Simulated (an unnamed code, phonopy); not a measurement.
## ScF3: gap against volume, fitted and tested on a withheld row

System: ScF3, 1 Sc and 3 F in the cell, space group Pm-3m. From the study “ScF3 (Pm-3m): a volume series of phonon spectra”.

Method: DFT LDA, scalar-relativistic, plane waves, PAW (unnamed code). Settings shared by all rows: cutoff 420 eV. Imaginary modes appear at V/V0 = 0.97, 0.985 and 1, so too few stable volumes remain for a free-energy fit.

Results; the value marked ? is withheld:

```csv
volume (Å³/atom),gap (eV)
15.207,?
15.442,6.439
15.677,6.363
15.912,6.288
16.147,6.215
16.461,6.117
```

**Question.** What gap should the row at volume = 15.207 Å³/atom hold? Fit a suitable law to the other rows.

**Law.** While the same band edges bound the gap, it moves smoothly with the deformation; a parabola in u = ln(V/15.912) holds the slope and its change. In symbols, E_g = c0 + c1 u + c2 u², with gap in eV.

**Fit.** Least squares on 5 rows gives c0 = 6.28834, c1 = -5.03261 and c2 = -0.40395.

```csv
volume (Å³/atom),u,computed,fit,computed − fit
15.442,-0.029982,6.439,6.4389,0.0001
15.677,-0.014879,6.363,6.3631,-0.0001
15.912,0,6.288,6.2883,-0.0003
16.147,0.014661,6.215,6.2145,0.0005
16.461,0.03392,6.117,6.1172,-0.0002
```

The slope at u = 0 is -5.03 eV per unit of ln V, the volume deformation potential of the gap.

**Prediction.** At volume = 15.207 Å³/atom, u = -0.045318, so the law predicts 6.5156 eV. The computed value is 6.515 eV, within one unit of its last digit of the prediction. The row lies beyond the fitted rows, so this is an extrapolation. The miss is of the size of the rounding of the printed values.

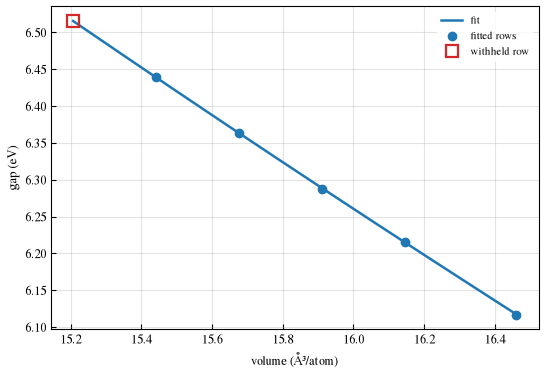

The rows, the fitted law and the withheld row.

Measured cost of this study's runs, whether or not they are used above (unnamed code, LDA, ScF3, 4 atoms, cutoff 420 eV), all on 4 threads of Intel Xeon Platinum 8559C (Emerald Rapids), shared host:

| run | k-mesh | q-mesh | runs | wall time |
| --- | --- | --- | --- | --- |
| SCF | 4×4×4 | – | 1 | 0.41 s |
| cell relaxation | 6×6×6 | – | 2 | 1 to 2.1 s each |
| DFPT phonons | 6×6×6 | 2×2×2 | 6 | 24 to 28 s each |
| SCF | 6×6×6 | – | 5 | 0.39 to 0.47 s each |

[Logs are printed without paths, hosts, clocks, repeated set-up lines and the standing remarks that a program may print on its own settings, such as how far it seeks lower states.]

[Hosts, paths, dates, database ids (printed as entryN), source tags and the programs' standing remarks are cut or masked in the printed files.]

[A step with changed settings may run another functional than the one named; its input shows which.]
